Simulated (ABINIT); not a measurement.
# Converging GW for MgO (P6_3mc) in ABINIT, part 2 of 2

What does each rung of G0W0 on MgO (P6_3mc) cost, and what does it buy?

ABINIT 10.8.3; LDA and many-body steps on it, plane waves. Known limits of the many-body steps: not at the basis limit; coarse k mesh.

So far. Step 3 (Screening, 3×3×4 mesh, 123 bands, screening to 125.2 eV): Local fields lower ε∞ by 7 %. On a Γ-centred mesh this coarse the value itself is usually too large, while a short band sum pulls it down. Step 4 (123 bands, 125.2 eV): The gap on the mesh goes from 3.38 eV to 5.48 eV, a correction of +2.10 eV.

### 6. 186 bands, 170.3 eV

This step: G0W0 on LDA, plane waves, norm-conserving pseudopotentials.

The input, run.abi:

```
acell 3*1.0 Angstrom
rprim 
  3.307786986490 0.000000000027 0.000000000000
  -1.653893493269 2.864627560595 0.000000000000
  0.000000000000 0.000000000000 4.982881670000
ntypat 2
znucl 12 8
natom 4
typat 1 1 2 2
xred 
  0.333333333333 0.666666666667 0.002159740000
  0.666666666667 0.333333333333 0.502159740000
  0.333333333333 0.666666666667 0.402440260000
  0.666666666667 0.333333333333 0.902440260000
pp_dirpath "pseudos"
pseudos "Mg.upf, O.upf"
ecut 38
ngkpt 3 3 4
nshiftk 1
shiftk 0 0 0
kptopt 1
chksymbreak 0
istwfk *1
occopt 1
irdwfk 1
optdriver 4
nband 186
gwcalctyp 0
ecutsigx 38
symsigma 1
nkptgw 2
kptgw 
  0.0000000000 0.0000000000 0.0000000000
  0.0000000000 0.0000000000 0.5000000000
bdgw 
  14 18
  13 18
ecuteps 6.26
irdscr 1
ppmodel 1
indata_prefix "in"
outdata_prefix "out"
tmpdata_prefix "tmp"
```

The run is started by

```bash
$ OMP_NUM_THREADS=1 mpirun -n 4 abinit run.abi > log
```

What it wrote:

```text
.Version 10.8.3 of ABINIT. v10.8.2 released Aug 2026.

 Symmetries : space group P6_3 m c (#186); Bravais hP (primitive hexag.)
[... echo of the input left out ...]
== DATASET  1 ==================================================================
-   mpi_nproc: 4, omp_nthreads: 1 (-1 if OMP is not activated)

--- !DatasetInfo
iteration_state: {dtset: 1, }
dimensions: {natom: 4, nkpt: 9, mband: 186, nsppol: 1, nspinor: 1, nspden: 1, mpw: 3588, }
cutoff_energies: {ecut:  38.0, pawecutdg:  -1.0, }
electrons: {nelect:   3.20000000E+01, charge:   0.00000000E+00, occopt:   1.00000000E+00, tsmear:   1.00000000E-02, }

 SIGMA: Calculation of the GW corrections

 Based on a program developped by R.W. Godby, V. Olevano, G. Onida, and L. Reining.
 Incorporated in ABINIT by V. Olevano, G.-M. Rignanese, and M. Torrent.
.Using double precision arithmetic ; gwpc =  8

[... cell and pseudopotentials left out ...]
--------------------------------------------------------------------------------

 ==== K-mesh for the wavefunctions ====
 Number of points in the irreducible wedge :     9
[... list of points left out ...]
 Together with 12 symmetry operations and time-reversal symmetry
 yields    36 points in the full Brillouin Zone.

 ==== Q-mesh for screening function ====
 Number of points in the irreducible wedge :     9
[... list of points left out ...]
 Together with 12 symmetry operations and time-reversal symmetry
 yields    36 points in the full Brillouin Zone.

 vcoul_init : cutoff-mode = AUXILIARY_FUNCTION
 q-points for optical limit:   1
     1)      0.000010    0.000020    0.000030
 setmesh: FFT mesh size selected  =    32x   32x   54
          total number of points  =        55296

 Number of electrons calculated from density =   32.0000; Expected =   32.0000
[...]
number of omega for Sigma on real axis              0
 max omega for Sigma on real axis  [eV]           0.00
 zcut for avoiding poles [eV]                     0.10

 EPSILON^-1 parameters (SCR file):
 dimension of the eps^-1 matrix on file            251
 dimension of the eps^-1 matrix used               251
 number of plane-waves for wavefunctions          3549
 number of bands                                   186
 number of q-points in IBZ                           9
 number of frequencies                               2
 number of real frequencies                          1
 number of imag frequencies                          1

 matrix elements of self-energy operator (all in [eV])

 Perturbative Calculation

--- !SelfEnergy_ee
iteration_state: {dtset: 1, }
kpoint     : [   0.000,    0.000,    0.000, ]
spin       : 1
KS_gap     :    3.379
QP_gap     :    5.600
Delta_QP_KS:    2.220
data: !SigmaeeData |
     Band     E0 <VxcDFT>   SigX SigC(E0)      Z dSigC/dE  Sig(E)    E-E0       E
       14   1.542 -19.106 -24.535   3.923   0.792  -0.263 -20.299  -1.193   0.349
       15   1.542 -19.106 -24.535   3.923   0.792  -0.263 -20.299  -1.193   0.349
       16   1.988 -19.452 -24.498   3.720   0.794  -0.260 -20.505  -1.053   0.936
[...]
--- !SelfEnergy_ee
iteration_state: {dtset: 1, }
kpoint     : [   0.000,    0.000,    0.500, ]
spin       : 1
KS_gap     :    6.495
QP_gap     :    9.133
Delta_QP_KS:    2.639
data: !SigmaeeData |
     Band     E0 <VxcDFT>   SigX SigC(E0)      Z dSigC/dE  Sig(E)    E-E0       E
[...]
17   7.860 -13.022  -8.208  -3.125   0.842  -0.188 -11.600   1.422   9.282
       18   7.860 -13.022  -8.208  -3.125   0.842  -0.188 -11.600   1.422   9.282

== END DATASET(S) ==============================================================
================================================================================

 -outvars: echo values of variables after computation  --------
           etotal      0.0000000000E+00
            nband         186
             nkpt           9
          spgroup         186
 [... the other variables as echoed above ...]

 Calculation completed.
```

It took 17 s on 4 MPI ranks of Arm Neoverse V1, shared host; peak memory 1.1 GiB; 68 s of CPU time.

Numbers from this step:

```yaml
g0w0_gap_on_the_points_computed: 5.599 eV
starting_gap_on_the_mesh: 3.379 eV
k_of_the_valence_top: 0, 0, 0
k_of_the_conduction_bottom: 0, 0, 0
z_at_the_valence_top: 0.794
z_at_the_conduction_bottom: 0.856
least_direct_g0w0_gap_on_the_computed_points: 5.599 eV
```

Against G0W0 in ABINIT (3×3×4 mesh, 123 bands, screening to 125.2 eV, Godby-Needs plasmon pole), the gap moves by +0.123 eV.

### 7. Screening, 3×3×4 mesh, 274 bands, screening to 225.3 eV

This step: RPA screening on LDA, plane waves, norm-conserving pseudopotentials.

run.abi, as its differences from that of step 6:

```diff
@@ -25,17 +25,8 @@
 irdwfk 1
-optdriver 4
-nband 186
-gwcalctyp 0
-ecutsigx 38
-symsigma 1
-nkptgw 2
-kptgw 
-  0.0000000000 0.0000000000 0.0000000000
-  0.0000000000 0.0000000000 0.5000000000
-bdgw 
-  14 18
-  13 18
-ecuteps 6.26
-irdscr 1
-ppmodel 1
+optdriver 3
+nband 274
+ecuteps 8.28
+inclvkb 2
+awtr 1
+symchi 1
 indata_prefix "in"
```

What it wrote:

```text
.Version 10.8.3 of ABINIT. v10.8.2 released Aug 2026.

 Symmetries : space group P6_3 m c (#186); Bravais hP (primitive hexag.)
[... echo of the input left out ...]
== DATASET  1 ==================================================================
-   mpi_nproc: 4, omp_nthreads: 1 (-1 if OMP is not activated)

--- !DatasetInfo
iteration_state: {dtset: 1, }
dimensions: {natom: 4, nkpt: 9, mband: 274, nsppol: 1, nspinor: 1, nspden: 1, mpw: 3588, }
cutoff_energies: {ecut:  38.0, pawecutdg:  -1.0, }
[...]
--------------------------------------------------------------------------------
[... chi0 elements left out ...]
 For q-point:  0.000010 0.000020 0.000030
  dielectric constant =   3.0843
  dielectric constant without local fields =   3.3367

  Average fulfillment of the sum rule on Im[epsilon] for q-point    1 :     81.42  [%]
[... wings left out ...]
  q-point number  2        q = ( 0.333333, 0.000000, 0.000000) [r.l.u.]
--------------------------------------------------------------------------------
[... chi0 elements left out ...]
  Average fulfillment of the sum rule on Im[epsilon] for q-point    2 :     85.11  [%]

 [... 7 further q-points ...]
```

Elapsed: 2 min, on 4 MPI ranks; peak memory 1.5 GiB.

This step gave:

- ε∞ with local fields, on this mesh, along the program's q direction: 3.084
- the same without local fields: 3.337
- plasma frequency: 30.57 eV
- plane waves in the screening matrix: 367

### 8. 274 bands, 225.3 eV

This step: G0W0 on LDA, plane waves, norm-conserving pseudopotentials.

run.abi, as its differences from that of step 7:

```diff
@@ -25,8 +25,17 @@
 irdwfk 1
-optdriver 3
+optdriver 4
 nband 274
+gwcalctyp 0
+ecutsigx 38
+symsigma 1
+nkptgw 2
+kptgw 
+  0.0000000000 0.0000000000 0.0000000000
+  0.0000000000 0.0000000000 0.5000000000
+bdgw 
+  14 18
+  13 18
 ecuteps 8.28
-inclvkb 2
-awtr 1
-symchi 1
+irdscr 1
+ppmodel 1
 indata_prefix "in"
```

What it wrote:

```text
.Version 10.8.3 of ABINIT. v10.8.2 released Aug 2026.

 Symmetries : space group P6_3 m c (#186); Bravais hP (primitive hexag.)
[... echo of the input left out ...]
== DATASET  1 ==================================================================
-   mpi_nproc: 4, omp_nthreads: 1 (-1 if OMP is not activated)

--- !DatasetInfo
iteration_state: {dtset: 1, }
dimensions: {natom: 4, nkpt: 9, mband: 274, nsppol: 1, nspinor: 1, nspden: 1, mpw: 3588, }
cutoff_energies: {ecut:  38.0, pawecutdg:  -1.0, }
[...]
Band     E0 <VxcDFT>   SigX SigC(E0)      Z dSigC/dE  Sig(E)    E-E0       E
[...]
17   7.860 -13.022  -8.208  -3.199   0.841  -0.189 -11.663   1.358   9.218
       18   7.860 -13.022  -8.208  -3.199   0.841  -0.189 -11.663   1.358   9.218

== END DATASET(S) ==============================================================
================================================================================

 -outvars: echo values of variables after computation  --------
           etotal      0.0000000000E+00
            nband         274
             nkpt           9
          spgroup         186
 [... the other variables as echoed above ...]

 Calculation completed.
```

Run time: 46 s. Hardware: 4 MPI ranks; peak memory 1.6 GiB; 3.1 min of CPU time.

Numbers from this step:

| Item | Value |
| --- | --- |
| G0W0 gap on the points computed | 5.673 eV |
| starting gap on the mesh | 3.379 eV |
| k of the valence top | 0, 0, 0 |
| k of the conduction bottom | 0, 0, 0 |
| least direct G0W0 gap on the computed points | 5.673 eV |

Against G0W0 in ABINIT (3×3×4 mesh, 186 bands, screening to 170.3 eV, Godby-Needs plasmon pole), the gap moves by +0.074 eV.

### 9. Screening, 3×3×4 mesh, 414 bands, screening to 300.4 eV

This step: RPA screening on LDA, plane waves, norm-conserving pseudopotentials.

run.abi, as its differences from that of step 8:

```diff
@@ -25,17 +25,8 @@
 irdwfk 1
-optdriver 4
-nband 274
-gwcalctyp 0
-ecutsigx 38
-symsigma 1
-nkptgw 2
-kptgw 
-  0.0000000000 0.0000000000 0.0000000000
-  0.0000000000 0.0000000000 0.5000000000
-bdgw 
-  14 18
-  13 18
-ecuteps 8.28
-irdscr 1
-ppmodel 1
+optdriver 3
+nband 414
+ecuteps 11.04
+inclvkb 2
+awtr 1
+symchi 1
 indata_prefix "in"
```

What it wrote:

```text
.Version 10.8.3 of ABINIT. v10.8.2 released Aug 2026.

 Symmetries : space group P6_3 m c (#186); Bravais hP (primitive hexag.)
[... echo of the input left out ...]
== DATASET  1 ==================================================================
-   mpi_nproc: 4, omp_nthreads: 1 (-1 if OMP is not activated)

--- !DatasetInfo
iteration_state: {dtset: 1, }
dimensions: {natom: 4, nkpt: 9, mband: 414, nsppol: 1, nspinor: 1, nspden: 1, mpw: 3588, }
cutoff_energies: {ecut:  38.0, pawecutdg:  -1.0, }
[...]
--------------------------------------------------------------------------------
[... chi0 elements left out ...]
 For q-point:  0.000010 0.000020 0.000030
  dielectric constant =   3.0822
  dielectric constant without local fields =   3.3379

  Average fulfillment of the sum rule on Im[epsilon] for q-point    1 :     90.39  [%]
[... wings left out ...]
  q-point number  2        q = ( 0.333333, 0.000000, 0.000000) [r.l.u.]
--------------------------------------------------------------------------------
[... chi0 elements left out ...]
  Average fulfillment of the sum rule on Im[epsilon] for q-point    2 :     93.40  [%]

 [... 7 further q-points ...]
```

The job ended after 6.5 min (4 MPI ranks; peak memory 3.4 GiB).

Numbers from this step:

| Item | Value |
| --- | --- |
| ε∞ with local fields, on this mesh, along the program's q direction | 3.082 |
| the same without local fields | 3.338 |
| plasma frequency | 30.57 eV |
| plane waves in the screening matrix | 579 |

### 10. 414 bands, 300.4 eV

This step: G0W0 on LDA, plane waves, norm-conserving pseudopotentials.

run.abi, as its differences from that of step 9:

```diff
@@ -25,8 +25,17 @@
 irdwfk 1
-optdriver 3
+optdriver 4
 nband 414
+gwcalctyp 0
+ecutsigx 38
+symsigma 1
+nkptgw 2
+kptgw 
+  0.0000000000 0.0000000000 0.0000000000
+  0.0000000000 0.0000000000 0.5000000000
+bdgw 
+  14 18
+  13 18
 ecuteps 11.04
-inclvkb 2
-awtr 1
-symchi 1
+irdscr 1
+ppmodel 1
 indata_prefix "in"
```

What it wrote:

```text
.Version 10.8.3 of ABINIT. v10.8.2 released Aug 2026.

 Symmetries : space group P6_3 m c (#186); Bravais hP (primitive hexag.)
[... echo of the input left out ...]
== DATASET  1 ==================================================================
-   mpi_nproc: 4, omp_nthreads: 1 (-1 if OMP is not activated)

--- !DatasetInfo
iteration_state: {dtset: 1, }
dimensions: {natom: 4, nkpt: 9, mband: 414, nsppol: 1, nspinor: 1, nspden: 1, mpw: 3588, }
cutoff_energies: {ecut:  38.0, pawecutdg:  -1.0, }
[...]
Band     E0 <VxcDFT>   SigX SigC(E0)      Z dSigC/dE  Sig(E)    E-E0       E
[...]
17   7.860 -13.022  -8.208  -3.272   0.840  -0.190 -11.727   1.295   9.155
       18   7.860 -13.022  -8.208  -3.272   0.840  -0.190 -11.727   1.295   9.155

== END DATASET(S) ==============================================================
================================================================================

 -outvars: echo values of variables after computation  --------
           etotal      0.0000000000E+00
            nband         414
             nkpt           9
          spgroup         186
 [... the other variables as echoed above ...]

 Calculation completed.
```

It took 2.7 min on 4 MPI ranks; peak memory 3.7 GiB.

Numbers from this step:

* G0W0 gap on the points computed: 5.739 eV
* starting gap on the mesh: 3.379 eV
* k of the valence top: 0, 0, 0
* k of the conduction bottom: 0, 0, 0
* least direct G0W0 gap on the computed points: 5.739 eV

Against G0W0 in ABINIT (3×3×4 mesh, 274 bands, screening to 225.3 eV, Godby-Needs plasmon pole), the gap moves by +0.066 eV.

### 11. Screening, 3×3×4 mesh, 606 bands, screening to 390.5 eV

This step: RPA screening on LDA, plane waves, norm-conserving pseudopotentials.

run.abi, as its differences from that of step 10:

```diff
@@ -25,17 +25,8 @@
 irdwfk 1
-optdriver 4
-nband 414
-gwcalctyp 0
-ecutsigx 38
-symsigma 1
-nkptgw 2
-kptgw 
-  0.0000000000 0.0000000000 0.0000000000
-  0.0000000000 0.0000000000 0.5000000000
-bdgw 
-  14 18
-  13 18
-ecuteps 11.04
-irdscr 1
-ppmodel 1
+optdriver 3
+nband 606
+ecuteps 14.35
+inclvkb 2
+awtr 1
+symchi 1
 indata_prefix "in"
```

What it wrote:

```text
.Version 10.8.3 of ABINIT. v10.8.2 released Aug 2026.

 Symmetries : space group P6_3 m c (#186); Bravais hP (primitive hexag.)
[... echo of the input left out ...]
== DATASET  1 ==================================================================
-   mpi_nproc: 4, omp_nthreads: 1 (-1 if OMP is not activated)

--- !DatasetInfo
iteration_state: {dtset: 1, }
dimensions: {natom: 4, nkpt: 9, mband: 606, nsppol: 1, nspinor: 1, nspden: 1, mpw: 3588, }
cutoff_energies: {ecut:  38.0, pawecutdg:  -1.0, }
[...]
--------------------------------------------------------------------------------
[... chi0 elements left out ...]
 For q-point:  0.000010 0.000020 0.000030
  dielectric constant =   3.0816
  dielectric constant without local fields =   3.3386

  Average fulfillment of the sum rule on Im[epsilon] for q-point    1 :     97.96  [%]
[... wings left out ...]
  q-point number  2        q = ( 0.333333, 0.000000, 0.000000) [r.l.u.]
--------------------------------------------------------------------------------
[... chi0 elements left out ...]
  Average fulfillment of the sum rule on Im[epsilon] for q-point    2 :    100.45  [%]

 [... 7 further q-points ...]
```

Elapsed: 16 min, on 4 MPI ranks; peak memory 4.7 GiB; 63 min of CPU time.

Numbers from this step:

```yaml
eps_infinity_with_local_fields_on_this_mesh_along_the_program_s_q_direction: 3.082
the_same_without_local_fields: 3.339
plasma_frequency: 30.57 eV
plane_waves_in_the_screening_matrix: 845
```

### 12. 606 bands, 390.5 eV

This step: G0W0 on LDA, plane waves, norm-conserving pseudopotentials.

run.abi, as its differences from that of step 11:

```diff
@@ -25,8 +25,17 @@
 irdwfk 1
-optdriver 3
+optdriver 4
 nband 606
+gwcalctyp 0
+ecutsigx 38
+symsigma 1
+nkptgw 2
+kptgw 
+  0.0000000000 0.0000000000 0.0000000000
+  0.0000000000 0.0000000000 0.5000000000
+bdgw 
+  14 18
+  13 18
 ecuteps 14.35
-inclvkb 2
-awtr 1
-symchi 1
+irdscr 1
+ppmodel 1
 indata_prefix "in"
```

What it wrote:

```text
.Version 10.8.3 of ABINIT. v10.8.2 released Aug 2026.

 Symmetries : space group P6_3 m c (#186); Bravais hP (primitive hexag.)
[... echo of the input left out ...]
== DATASET  1 ==================================================================
-   mpi_nproc: 4, omp_nthreads: 1 (-1 if OMP is not activated)

--- !DatasetInfo
iteration_state: {dtset: 1, }
dimensions: {natom: 4, nkpt: 9, mband: 606, nsppol: 1, nspinor: 1, nspden: 1, mpw: 3588, }
cutoff_energies: {ecut:  38.0, pawecutdg:  -1.0, }
[...]
Band     E0 <VxcDFT>   SigX SigC(E0)      Z dSigC/dE  Sig(E)    E-E0       E
[...]
17   7.860 -13.022  -8.208  -3.325   0.840  -0.191 -11.771   1.250   9.110
       18   7.860 -13.022  -8.208  -3.325   0.840  -0.191 -11.771   1.250   9.110

== END DATASET(S) ==============================================================
================================================================================

 -outvars: echo values of variables after computation  --------
           etotal      0.0000000000E+00
            nband         606
             nkpt           9
          spgroup         186
 [... the other variables as echoed above ...]

 Calculation completed.
```

Wall time 8.3 min (4 MPI ranks); peak memory 5.8 GiB.

This step gave:

```yaml
g0w0_gap_on_the_points_computed: 5.779 eV
starting_gap_on_the_mesh: 3.379 eV
k_of_the_valence_top: 0, 0, 0
k_of_the_conduction_bottom: 0, 0, 0
least_direct_g0w0_gap_on_the_computed_points: 5.779 eV
```

Against G0W0 in ABINIT (3×3×4 mesh, 414 bands, screening to 300.4 eV, Godby-Needs plasmon pole), the gap moves by +0.040 eV.

### 13. Side by side

Times are wall times on 4 MPI ranks of Arm Neoverse V1, shared host, good to a factor of about two. A run's time includes the screening step that it read.

```
                run   mesh  bands  screening cutoff (eV)  DFT gap (eV)  gap on the mesh (eV)  direct (eV)  ε∞ used     time
123 bands, 125.2 eV  3×3×4    123                  125.2         3.379                 5.476        5.476     3.10     38 s
186 bands, 170.3 eV  3×3×4    186                  170.3         3.379                 5.599        5.599     3.09     81 s
274 bands, 225.3 eV  3×3×4    274                  225.3         3.379                 5.673        5.673     3.08  2.8 min
414 bands, 300.4 eV  3×3×4    414                  300.4         3.379                 5.739        5.739     3.08  9.2 min
606 bands, 390.5 eV  3×3×4    606                  390.5         3.379                 5.779        5.779     3.08   24 min
```

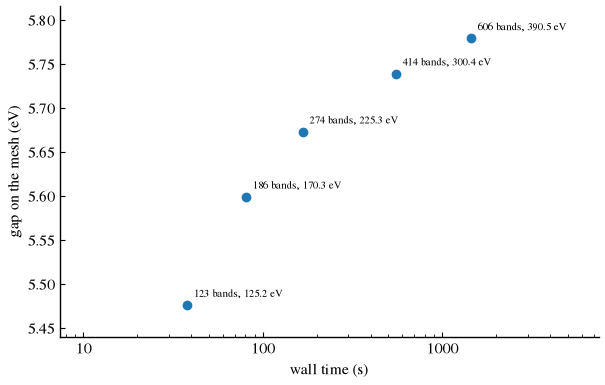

Result against wall time.

### 14. What came out

```yaml
123_bands_125p2_ev: 5.476 eV
186_bands_170p3_ev: 5.599 eV
274_bands_225p3_ev: 5.673 eV
414_bands_300p4_ev: 5.739 eV
606_bands_390p5_ev: 5.779 eV
known_limits: not at the basis limit; coarse k mesh
```

What this shows: From the first rung to the last the gap moves by +0.30 eV for 38 times the time. In the G0W0 runs levels were corrected at 2 k points alone, so a gap called «on the mesh» is the least over those, and an edge elsewhere would be missed. The 3×3×4 mesh is coarse for this cell, which bears on the long-range parts of exchange and screening.

[Paths, hosts, dates, memory and timing lines, banners, echoed tables and standing remarks are left out of the program output.]

[Logs are printed without paths, hosts, clocks, repeated set-up lines and the standing remarks that a program may print on its own settings, such as how far it seeks lower states.]

[Runs of the session that timed out or met a known fault of the program may be left out.]

[Hosts, paths, dates, database ids (printed as entryN), source tags and the programs' standing remarks are cut or masked in the printed files.]

[G0W0 gaps are taken among the corrected bands and points alone; a level outside them can change the order at an edge.]

[Where the unnamed code stands beside ABINIT at settings called matched, ABINIT's density can come from a denser mesh and the files from another edition; pairs whose starting gaps differed by over 0.03 eV were left out, so agreement reads better than it is.]
